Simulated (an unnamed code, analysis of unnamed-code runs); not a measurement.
# Preparing LaNbO4 (C2/c) as a host crystal, part 2 of 4

Aim: the runs on the perfect crystal LaNbO4 (C2/c) that a defect calculation needs first.

unnamed code; plane-wave PAW DFT, LDA; relaxation of the host's cell and atoms (the session's first sound run).

So far: Set-up; Host cell relaxation.

### Step 3. Dielectric tensors of the host

The response to a uniform electric field gives the electronic dielectric tensor.

This step: plane-wave PAW DFPT, PBEsol; dielectric tensors, Born charges and zone-centre modes of the host (unnamed code).

eps/input.yaml reads:

```yaml
crystal:
  lattice:
    - [3.5788235205, -5.6333765809, 0.0346514704]
    - [3.5788235205, 5.6333765809, 0.0346514704]
    - [-3.2996859338, 0.0, 3.8901159243]
  atoms:
    - { symbol: La, position: [0.6314515945, 0.3685484055, 0.75] }
    - { symbol: La, position: [0.3685484055, 0.6314515945, 0.25] }
    - { symbol: Nb, position: [0.0981265334, 0.9018734666, 0.75] }
    - { symbol: Nb, position: [0.9018734666, 0.0981265334, 0.25] }
    - { symbol: O, position: [0.7984677416, 0.7375102928, 0.3019856991] }
    - { symbol: O, position: [0.2624897072, 0.2015322584, 0.1980143009] }
    - { symbol: O, position: [0.2015322584, 0.2624897072, 0.6980143009] }
    - { symbol: O, position: [0.7375102928, 0.7984677416, 0.8019856991] }
    - { symbol: O, position: [0.0562581468, 0.6451411197, 0.8380141581] }
    - { symbol: O, position: [0.3548588803, 0.9437418532, 0.6619858419] }
    - { symbol: O, position: [0.9437418532, 0.3548588803, 0.1619858419] }
    - { symbol: O, position: [0.6451411197, 0.0562581468, 0.3380141581] }
basis:
  ecutwfc: 420
hamiltonian:
  xc: pbesol
kpoints:
  mp_grid: { grid: [5, 5, 6] }
scf:
  occupations: { method: fixed }
  max_iter: 100
phonons:
  method: dfpt
  dielectric: true
  rigid_motions: translations
```

Command:

```
$ dft run input.yaml --threads 4 --pin off --max-ram 7536MiB --backend cpu --events-out ev --progress --plain --runs-dir out
```

Numbers of over 12 decimals in the logs are rounded to 6 here.

What it wrote:

```text
[...]
Crystal: 12 atoms, lattice volume = 158.144 Å³
Basis set: ecut = 420 eV, 3079 PW (Γ), exchange–correlation on 90×90×72 points (8 copies of the dense FFT grid, shifted against one another)
Bands: 60, of which v1, the nominal top of the filled ones, is band 48 counted from 1 (47 counted from 0)
Symmetry: 4 space group operations
k-points: 76 of 150 (irreducible under 1 space group operation, time reversal used)
[...]
SCF iter   1: F=—  HF=-25818.233657 eV  |F-HF|=—  |Δ(HF+E_count)|=         —  Δρ=1.67e-2  dr2=3.76e-1  ethr=1.77e-3  ⟨swp⟩=4.2  Hψ=15320  notcnv=0  defer=734
[...]
SCF iter  10: F=-25818.150413 eV  HF=-25818.150413 eV  |F-HF|=4.00e-11  |Δ(HF+E_count)|=   1.13e-9  Δρ=1.68e-7  dr2=8.47e-11  ethr=1.00e-12  ⟨swp⟩=19.0  Hψ=36743  notcnv=0
SCF 1 converged in 10 iterations: F = -25818.150413 eV  dr2 = 8.47e-11
[...]
NSCF: frozen V_eff on 10 k-points
DFPT response loops at Γ: preconditioner auto → Resta (q_TF=auto, 2.511 Å⁻¹)  ε∞=4.1 (no band partly filled); β = 1.00, the filter's whole step (`scf.mixing.beta` (0.50) is not read by the response loops at its default; [...]
SCF converged after 10 iterations
Free energy (F): -25818.150413 eV
[...]
Internal energy: -25818.150413 eV  (E = F + TS)
E sigma→0 (E₀):  -25818.150413 eV
Fermi energy:    9.612646 eV
[...]
--- Band table (eV; the first three rows and the last of 76) ---
[...]
[... further k-points left out ...]
--- Phonons (Γ-DFPT): 12 representative perturbations + reference, on 76 of 150 k-points (Σ response iterations 54) ---
  k mesh reduced under 1 symmetry operation, with k and −k counted as one. Each operation leaves every solved perturbation unchanged. A smaller set is not considered because the run solves the response to a homogeneous field
  ASR residual: 7.479e-5 → 0.000e0 eV/Å²; symmetrization residual: 2.617e-6 eV/Å²
  ASR residual per site (eV/Å²): 6.13e-5 6.13e-5 7.23e-5 7.23e-5 6.97e-5 6.97e-5 6.97e-5 6.97e-5 7.48e-5 7.48e-5 7.48e-5 7.48e-5
  Γ frequencies (cm⁻¹): 0.00 0.00 0.00 116.63 128.19 135.48 139.70 159.87 174.27 190.03 194.44 195.62 217.51 219.96 224.59 245.59 264.13 288.26 312.90 323.80 328.84 348.93 368.34 399.08 413.87 415.81 442.72 512.76 565.46 615.61 620.02 639.18 641.10 663.47 [...]
  ε∞ (high-frequency dielectric tensor):
        5.201758    -0.000000    -0.266345
       -0.000000     4.830245     0.000000
       -0.266345     0.000000     4.997772
  ε⁰ (static dielectric tensor: ions relaxed, cell fixed):
       26.346248    -0.000000    -8.566038
       -0.000000    15.075154    -0.000000
       -8.566038    -0.000000    22.952858
  ε⁰ − ε∞ (ionic part):
       21.144490    -0.000000    -8.299693
       -0.000000    10.244909    -0.000000
       -8.299693    -0.000000    17.955087
  softest optical mode at Γ: 116.63 cm⁻¹; the repairs (sum rule, projections) moved no ω² at Γ by more than (2.02 cm⁻¹)²
  Born effective charges Z* (e; rows j = field, columns β = displacement):
    site 0:
         4.90033    0.00000    0.10161
         0.00000    4.30598    0.00000
         0.61302    0.00000    4.62811
    site 1:
         4.90033    0.00000    0.10161
         0.00000    4.30598    0.00000
         0.61302    0.00000    4.62811
    site 2:
         5.88280   -0.00000   -0.91031
        -0.00000    5.49025    0.00000
        -1.40982    0.00000    5.59976
    site 3:
         5.88280   -0.00000   -0.91031
        -0.00000    5.49025    0.00000
        -1.40982    0.00000    5.59976
    site 4:
        -1.88757   -0.14317    0.00034
        -0.06321   -2.16137    0.61834
        -0.03006    0.62211   -3.62641
    site 5:
        -1.88757    0.14317    0.00034
         0.06321   -2.16137   -0.61834
        -0.03006   -0.62211   -3.62641
    site 6:
        -1.88757   -0.14317    0.00034
        -0.06321   -2.16137    0.61834
        -0.03006    0.62211   -3.62641
    site 7:
        -1.88757    0.14317    0.00034
         0.06321   -2.16137   -0.61834
        -0.03006   -0.62211   -3.62641
    site 8:
        -3.50400   -1.14354    0.40402
        -1.04746   -2.73675    0.71837
         0.42846    0.66507   -1.48753
    site 9:
        -3.50400    1.14354    0.40402
         1.04746   -2.73675   -0.71837
         0.42846   -0.66507   -1.48753
    site 10:
        -3.50400   -1.14354    0.40402
[...]
site 11:
[...]
Z* charge neutrality: 2.622e-5 e pre-enforcement
  k-mesh period / interband length: 30.6 Å / 1.32 Å = 23.18 at k = (0.0000, 0.0000, 0.0000), direct gap 3.859 eV — 14 or more, which is no proof of convergence
  optical modes at Γ without the LO–TO term, one row a degenerate level:
      ω (cm⁻¹)  modes    IR ((D/Å)²/amu)
[...]
optical modes at Γ + LO–TO along q̂ = [1.0000, 0.0000, 0.0000]:
      ω (cm⁻¹)  modes    IR ((D/Å)²/amu)
[...]
optical modes at Γ + LO–TO along q̂ = [0.0000, 1.0000, 0.0000]:
      ω (cm⁻¹)  modes    IR ((D/Å)²/amu)
[...]
optical modes at Γ + LO–TO along q̂ = [0.0000, 0.0000, 1.0000]:
      ω (cm⁻¹)  modes    IR ((D/Å)²/amu)
[...]
413.87      1            24.1360
        415.81      1             0.0000
        442.72      1             0.0000
        512.76      1             2.6271
        615.61      1            44.7162
        620.02      1             0.0000
        635.40      1            68.1420
        641.10      1             0.0000
        663.47      1             0.0000
        773.80      1           115.9441
        776.12      1             7.5848
        796.19      1             0.0000
```

It took 7.1 min on 4 threads of Intel Xeon Platinum 8375C at 2.90GHz (Ice Lake), shared host; peak memory 3.5 GiB; 28 min of CPU time.

Electronic dielectric tensor:

```
 5.20  0.00 -0.27
 0.00  4.83  0.00
-0.27  0.00  5.00
```

Static dielectric tensor:

```
26.35  0.00 -8.57
 0.00 15.08  0.00
-8.57  0.00 22.95
```

The principal values of the electronic dielectric tensor are 4.81, 4.83 and 5.38. The principal values of the static dielectric tensor are 15.08, 15.92 and 33.38.

### Step 4. Primitive cell on a dense mesh

A dense mesh gives the host's converged energy, against which the supercell's sampling is tested.

This step: plane-wave PAW DFT, LDA; single point of the host's primitive cell on a dense mesh (unnamed code).

dense/input.yaml, as its differences from eps/input.yaml of step 3:

```diff
@@ -20,12 +20,9 @@
   ecutwfc: 420
+  xc_grid: 2
 hamiltonian:
-  xc: pbesol
+  xc: lda
 kpoints:
-  mp_grid: { grid: [5, 5, 6] }
+  mp_grid: { grid: [6, 6, 7] }
 scf:
-  occupations: { method: fixed }
-  max_iter: 100
-phonons:
-  method: dfpt
-  dielectric: true
-  rigid_motions: translations
+  occupations: { method: fermi_dirac, width: 0.01 }
+  max_iter: 80
```

What it wrote:

```text
[...]
Crystal: 12 atoms, lattice volume = 158.144 Å³
Basis set: ecut = 420 eV, 3079 PW (Γ), exchange–correlation on 90×90×72 points (8 copies of the dense FFT grid, shifted against one another)
Bands: 60, of which v1, the nominal top of the filled ones, is band 48 counted from 1 (47 counted from 0)
Symmetry: 4 space group operations
[...]
k-points: 76 of 252
[...]
SCF iter   1: F=—  HF=-25498.114180 eV  |F-HF|=—  |Δ(HF+E_count)|=         —  Δρ=1.76e-2  dr2=4.52e-1  ethr=1.77e-3  ⟨swp⟩=6.8  Hψ=18707  notcnv=0  defer=10
[...]
SCF iter   8: F=-25498.011238 eV  HF=-25498.011238 eV  |F-HF|=5.58e-9  |Δ(HF+E_count)|=   1.48e-7  Δρ=2.92e-6  dr2=1.92e-8  ethr=1.65e-10  ⟨swp⟩=3.0  Hψ=8589  notcnv=0
SCF 1 converged in 8 iterations: F = -25498.011238 eV  dr2 = 1.92e-8
[...]
SCF converged after 8 iterations
Free energy (F): -25498.011238 eV
[...]
Internal energy: -25498.011238 eV  (E = F + TS)
E sigma→0 (E₀):  -25498.011238 eV
Fermi energy:    11.151407 eV
[...]
```

Run time: 6.9 s. Hardware: 4 threads; peak memory 1.1 GiB.

### Step 5. Self-consistent run

This step: plane-wave PAW DFT, LDA; single point of the defect-free supercell, a test of its k-points (unnamed code).

System of this step: LaNbO4 (C2/c). It takes space group C2/c (No. 15, monoclinic). The conventional cell has a = 7.158 Å, b = 11.267 Å, c = 5.101 Å, α = 90.00°, β = 129.75°, γ = 90.00°. Nearest to La lie 8 O at 2.40 to 2.54 Å. Nearest to Nb lie 6 O at 1.85 to 2.34 Å. Nearest to O lie 2 Nb at 1.93 to 2.34 Å and 2 La at 2.45 to 2.54 Å. Nearest to O lie 1 Nb at 1.85 Å and 2 La at 2.40 to 2.46 Å. Farther neighbours and most contacts between anions are not listed.

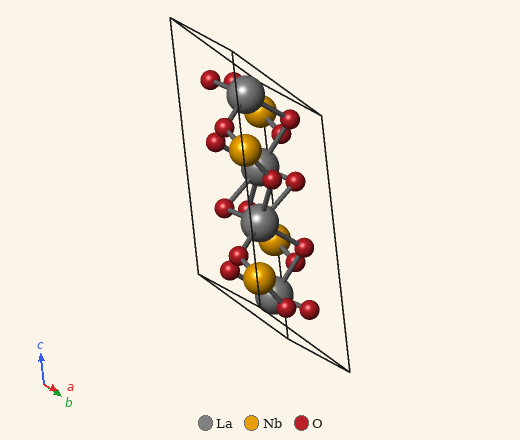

The cell of this step (lanthanum grey, niobium orange, oxygen red).

pristine.sampling/input.yaml reads:

```yaml
crystal:
  lattice:
    - [3.5788235205, -5.6333765809, 0.0346514704]
    - [3.5788235205, 5.6333765809, 0.0346514704]
    - [-6.5993718676, 0.0, 7.7802318486]
  atoms:
    - { symbol: La, position: [0.6314515945, 0.3685484055, 0.375] }
    - { symbol: La, position: [0.3685484055, 0.6314515945, 0.125] }
    - { symbol: Nb, position: [0.0981265334, 0.9018734666, 0.375] }
    - { symbol: Nb, position: [0.9018734666, 0.0981265334, 0.125] }
    - { symbol: O, position: [0.7984677416, 0.7375102928, 0.1509928496] }
    - { symbol: O, position: [0.2624897072, 0.2015322584, 0.0990071504] }
    - { symbol: O, position: [0.2015322584, 0.2624897072, 0.3490071505] }
    - { symbol: O, position: [0.7375102928, 0.7984677416, 0.4009928495] }
    - { symbol: O, position: [0.0562581468, 0.6451411197, 0.419007079] }
    - { symbol: O, position: [0.3548588803, 0.9437418532, 0.330992921] }
    - { symbol: O, position: [0.9437418532, 0.3548588803, 0.080992921] }
    - { symbol: O, position: [0.6451411197, 0.0562581468, 0.169007079] }
    - { symbol: La, position: [0.6314515945, 0.3685484055, 0.875] }
    - { symbol: La, position: [0.3685484055, 0.6314515945, 0.625] }
    - { symbol: Nb, position: [0.0981265334, 0.9018734666, 0.875] }
    - { symbol: Nb, position: [0.9018734666, 0.0981265334, 0.625] }
    - { symbol: O, position: [0.7984677416, 0.7375102928, 0.6509928496] }
    - { symbol: O, position: [0.2624897072, 0.2015322584, 0.5990071504] }
    - { symbol: O, position: [0.2015322584, 0.2624897072, 0.8490071505] }
    - { symbol: O, position: [0.7375102928, 0.7984677416, 0.9009928496] }
    - { symbol: O, position: [0.0562581468, 0.6451411197, 0.919007079] }
    - { symbol: O, position: [0.3548588803, 0.9437418532, 0.830992921] }
    - { symbol: O, position: [0.9437418532, 0.3548588803, 0.580992921] }
    - { symbol: O, position: [0.6451411197, 0.0562581468, 0.669007079] }
basis:
  ecutwfc: 420
  xc_grid: 2
hamiltonian:
  xc: lda
kpoints:
  mp_grid: { grid: [1, 1, 1] }
scf:
  occupations: { method: fermi_dirac, width: 0.01 }
  max_iter: 80
```

What it wrote:

```text
[...]
Crystal: 24 atoms, lattice volume = 316.289 Å³
Basis set: ecut = 420 eV, 6147 PW (Γ), exchange–correlation on 90×90×144 points (8 copies of the dense FFT grid, shifted against one another)
Bands: 120, of which v1, the nominal top of the filled ones, is band 96 counted from 1 (95 counted from 0)
Symmetry: 8 space group operations
[...]
k-points: 1
[...]
SCF iter   1: F=—  HF=-50995.178370 eV  |F-HF|=—  |Δ(HF+E_count)|=         —  Δρ=1.66e-2  dr2=7.60e-1  ethr=1.77e-3  ⟨swp⟩=7.0  Hψ=505  notcnv=0
[...]
SCF iter   8: F=-50994.995444 eV  HF=-50994.995444 eV  |F-HF|=5.27e-9  |Δ(HF+E_count)|=   1.68e-7  Δρ=2.76e-6  dr2=2.84e-8  ethr=1.65e-10  ⟨swp⟩=3.0  Hψ=215  notcnv=0
SCF 1 converged in 8 iterations: F = -50994.995444 eV  dr2 = 2.84e-8
[...]
SCF converged after 8 iterations
Free energy (F): -50994.995444 eV
[...]
Internal energy: -50994.995444 eV  (E = F + TS)
E sigma→0 (E₀):  -50994.995444 eV
Fermi energy:    11.233947 eV
[...]
```

Wall time 0.87 s (4 threads); peak memory 0.69 GiB.

Numbers from this step:

- energy over dense mesh: 0.04279 eV/atom

[end of part 2 of 4]

[Logs are printed without paths, hosts, clocks, repeated set-up lines and the standing remarks that a program may print on its own settings, such as how far it seeks lower states.]

[Hosts, paths, dates, database ids (printed as entryN), source tags and the programs' standing remarks are cut or masked in the printed files.]

[Runs of the host that timed out are not shown.]

[For some hosts the program warned that the k-mesh of the response run may be too coarse for force constants and the static dielectric constant; such warnings are not always shown.]
